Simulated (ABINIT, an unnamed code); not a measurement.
System: NaF (Villiaumite), space group Fm-3m.

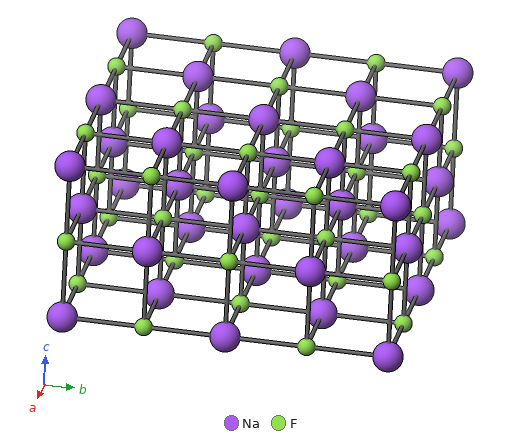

The structure (sodium purple, fluorine green). 2×2×1 conventional cells are drawn. Some periodic images of atoms are drawn too.

```xyz
2
Lattice="0.0000 2.2509 2.2509 2.2509 0.0000 2.2509 2.2509 2.2509 0.0000" Properties=species:S:1:pos:R:3 pbc="T T T"
Na    0.0000    0.0000    0.0000
F     2.2509    2.2509    2.2509
```

Method: DFT LDA, scalar-relativistic, plane waves, PseudoDojo norm-conserving pseudopotentials (ABINIT 10.8.3). Run with cutoff 38 Ha, 6×6×6 k-mesh, nonlocal form Legendre, fixed occupations, q point (0, 0, 0), field response on, Raman on, tolvrs 1.00e-10.

The database entry behind the starting cell differs from later determinations by our own check (0.1 to 0.3 % short, probably kX units), so it need not match the best structure at ambient conditions.

Q: What does the calculation give for the Born charge (rows field, columns displacement), before the sum rule?

Neutrality makes the Born charges add up to zero. The most electronegative element, F, alone carries negative charge. Mean Born charge (rows field, columns displacement), before the sum rule: Na1 0.9990, F2 -0.9985 e.

Born charge (rows field, columns displacement), before the sum rule (e), principal values of the symmetric part by kind of site:

| atom | atoms with these values | low | middle | high | mean |
| --- | --- | --- | --- | --- | --- |
| Na1 | 1 | 0.9990 | 0.9990 | 0.9990 | 0.9990 |
| F2 | 1 | -0.9985 | -0.9985 | -0.9985 | -0.9985 |

In full for Na1:

```
0.9990 0.0000 0.0000
0.0000 0.9990 0.0000
0.0000 0.0000 0.9990
```

Wall times in the study that this comes from, which may hold more runs than are used here (ABINIT, LDA, NaF, 2 atoms, k-mesh 6×6×6, cutoff 38 Ha), all on 4 MPI ranks of Intel Xeon at 2.70GHz, shared host:

| run | wall time |
| --- | --- |
| single point | 7.3 s |
| zone-centre linear response | 9 min |

Each time is that of one step. Some steps read the files of earlier runs, which need not all be listed here.

[Host names and launcher messages were left out of these logs when they were recorded.]

[Logs are printed without paths, hosts, clocks, repeated set-up lines and the standing remarks that a program may print on its own settings, such as how far it seeks lower states.]

[Hosts, paths, dates, database ids (printed as entryN), source tags and the programs' standing remarks are cut or masked in the printed files.]
